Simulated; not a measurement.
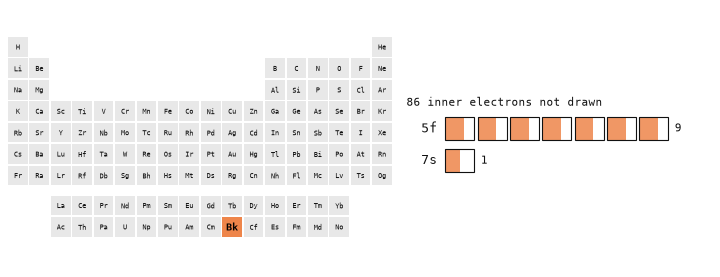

Figure 1. Left, the place of berkelium in the periodic table; right, the outer shells as the input fills them: a box for each of the 2l + 1 orbitals, shaded by the share of the shell that is filled, with the electron count at the right.

## Atomic calculation for Bk⁺

- system: the berkelium ion Bk⁺ in the configuration [Rn] 5f9 7s1 (open shells shared over both j by 2j + 1).
- method: Dirac Kohn-Sham, PBEsol, spin-unpolarised, spherical densities, finite nucleus (the in-house radial solver)

## Input file
```
Z 97
configuration [Rn] 5f9 7s1
relativity Dirac
functional pbe_sol,pbe_sol
spin unpolarised
j_filling average
nucleus finite rms 5.8153 fm
c 137.035999084
```

Energies in input and log are in hartree, lengths in bohr (the nuclear radius in fm).

Hardware: 1 thread of Arm Neoverse V2, 23 GiB of memory available, shared host.

The run was one of a batch that the task file lists, launched with:
```bash
python <driver script> task.json out
```

## The program's output
```
1s1/2   1   2.0000       -4838.57441187
2s1/2   1   2.0000        -922.52873628
2p1/2   1   2.0000        -892.49756676
2p3/2   1   4.0000        -708.98871088
3s1/2   1   2.0000        -236.93124967
3p1/2   1   2.0000        -222.94202816
3p3/2   1   4.0000        -180.07690542
3d3/2   1   4.0000        -157.84973111
3d5/2   1   6.0000        -149.42303260
4s1/2   1   2.0000         -62.32585681
4p1/2   1   2.0000         -55.86230755
4p3/2   1   4.0000         -44.38694372
4d3/2   1   4.0000         -34.09849248
4d5/2   1   6.0000         -32.02816584
4f5/2   1   6.0000         -18.47178086
4f7/2   1   8.0000         -17.90844075
5s1/2   1   2.0000         -14.30317486
5p1/2   1   2.0000         -11.68082565
5p3/2   1   4.0000          -8.78820846
5d3/2   1   4.0000          -4.93476575
5d5/2   1   6.0000          -4.50436525
5f5/2   1   3.8571          -0.39815828
5f7/2   1   5.1429          -0.34447742
6s1/2   1   2.0000          -2.22702582
6p1/2   1   2.0000          -1.45938856
6p3/2   1   4.0000          -1.01306367
7s1/2   1   1.0000          -0.33962977
Etot -32191.205395243207
Ekin 40583.48532773725
Encl -84153.75639018741
Eh 11899.942336654956
Exc -520.8766694480057
err 1.185434715533175e-08
it 16
```

## Orbitals

```csv
orbital,occupation,energy (eV),⟨r⟩ (bohr),outer maximum (bohr)
1s,2,−131664.3,0.01261,0.00736
2s,2,−25103.3,0.05204,0.0447
2p1/2,2,−24286.1,0.04177,0.0314
2p3/2,4,−19292.6,0.05271,0.0410
3s,2,−6447.2,0.1358,0.127
3p1/2,2,−6066.6,0.1271,0.117
3p3/2,4,−4900.1,0.1467,0.136
3d3/2,4,−4295.3,0.1261,0.104
3d5/2,6,−4066.0,0.1317,0.109
4s,2,−1696.0,0.2937,0.281
4p1/2,2,−1520.1,0.2910,0.276
4p3/2,4,−1207.8,0.3289,0.312
4d3/2,4,−927.867,0.3234,0.299
4d5/2,6,−871.531,0.3345,0.309
4f5/2,6,−502.643,0.3190,0.260
4f7/2,8,−487.313,0.3243,0.264
5s,2,−389.209,0.6019,0.575
5p1/2,2,−317.851,0.6218,0.589
5p3/2,4,−239.139,0.7022,0.662
5d3/2,4,−134.282,0.7742,0.705
5d5/2,6,−122.570,0.8022,0.729
6s,2,−60.600,1.333,1.21
6p1/2,2,−39.712,1.490,1.32
6p3/2,4,−27.567,1.761,1.53
5f5/2,3.857,−10.834,1.217,0.890
5f7/2,5.143,−9.374,1.267,0.909
7s,1,−9.242,3.612,3.15
```

## Slater integrals of the outer shells (hartree)

| integral | value |
| --- | --- |
| F0(7s1/2,7s1/2) | 0.2495 |
| F0(7s1/2,5f7/2) | 0.3143 |
| G3(7s1/2,5f7/2) | 0.0207 |
| F0(7s1/2,5f5/2) | 0.3154 |
| G3(7s1/2,5f5/2) | 0.0189 |
| F0(7s1/2,6p3/2) | 0.3041 |
| G1(7s1/2,6p3/2) | 0.0387 |
| F0(5f7/2,5f7/2) | 0.7289 |
| F2(5f7/2,5f7/2) | 0.3527 |
| F4(5f7/2,5f7/2) | 0.2276 |
| F6(5f7/2,5f7/2) | 0.1662 |
| F0(5f7/2,5f5/2) | 0.7422 |
| F2(5f7/2,5f5/2) | 0.3600 |
| F4(5f7/2,5f5/2) | 0.2326 |

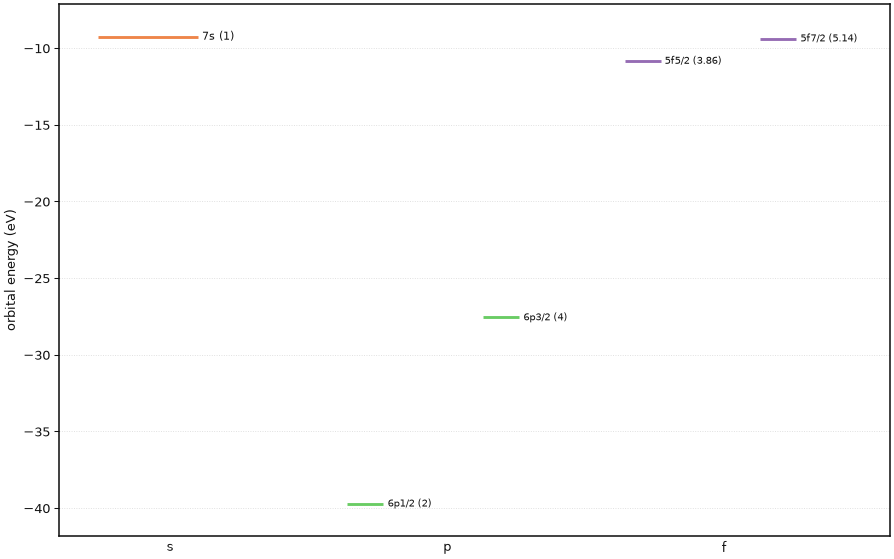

Figure 2. The outer levels are drawn by angular momentum (occupations in brackets, the lower j at the left of each column). The highest occupied level is 7s at −9.24 eV. From the top down the occupied levels run 7s (−9.24 eV), 5f7/2 (−9.37 eV), 5f5/2 (−10.8 eV), 6p3/2 (−27.6 eV), 6p1/2 (−39.7 eV). Spin-orbit splittings: 5f 1.46 eV, 6p 12.1 eV.

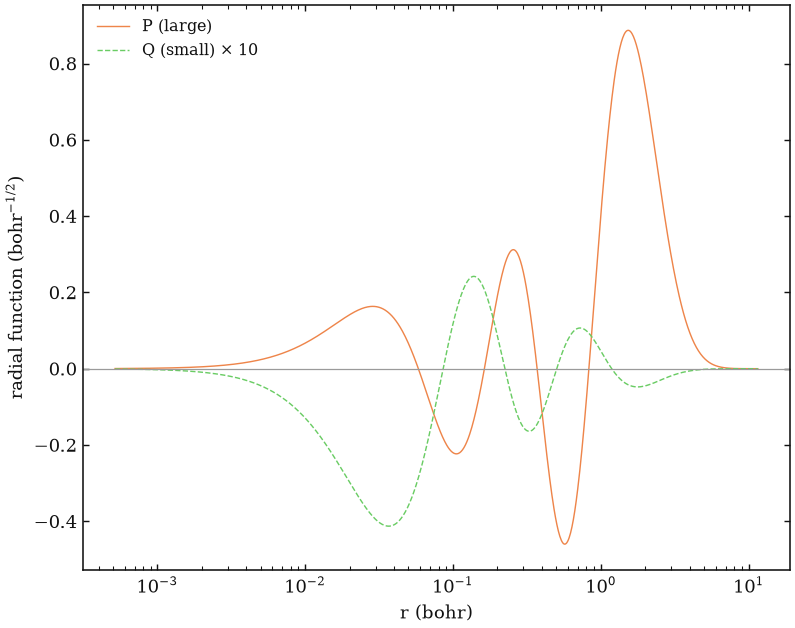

Figure 3. The large and small radial components of one occupied spinor. It is 6p3/2. The spinor has κ = −2: the large component has l = 1 and 4 radial nodes (r = 0.0583, 0.163, 0.371 and 0.831 bohr), the small one has l = 2. The small component carries 0.020 % of the norm; ⟨r⟩ = 1.76 bohr and the eigenvalue is −27.6 eV. The nodes of P give n − l − 1 and its extent picks the shell; Q has as many nodes as P for κ < 0 and one more for κ > 0.

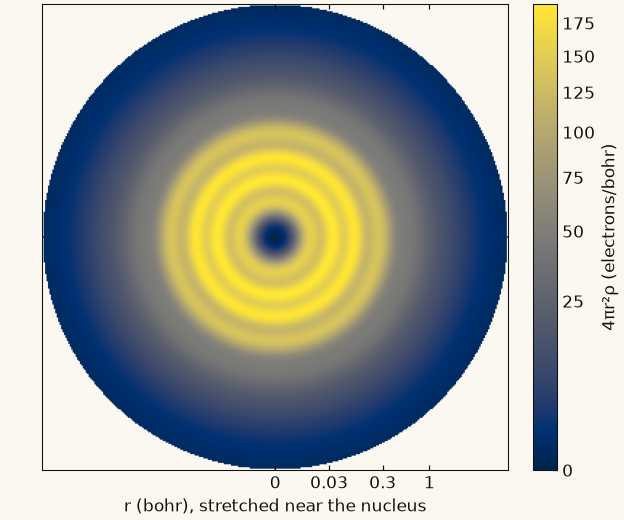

Figure 4. The radial density 4πr²ρ as a disc about the nucleus, with the radius drawn as r to the power 0.3. There are 4 maxima, at r = 0.00797, 0.0388, 0.109 and 0.267 bohr, parted by minima at 0.0168, 0.0685 and 0.192 bohr, inside which lie 2.1, 10.8 and 30.2 electrons. The configuration has 7 principal shells, so not every shell has a maximum of its own.

## Summary

| quantity | value |
| --- | --- |
| outcome | converged |
| total energy | −32191.2054 hartree |
| kinetic energy | 40583.4853 hartree |
| electron–nucleus energy | −84153.7564 hartree |
| Hartree energy | 11899.9423 hartree |
| exchange–correlation energy | −520.876669 hartree |
| radius at density 0.001 e/bohr³ | 4.46 bohr |
| SCF iterations | 16 |

Run time: the run behind this needed 0.21 s of wall time on one thread of Arm Neoverse V2. The machine was shared with other jobs.
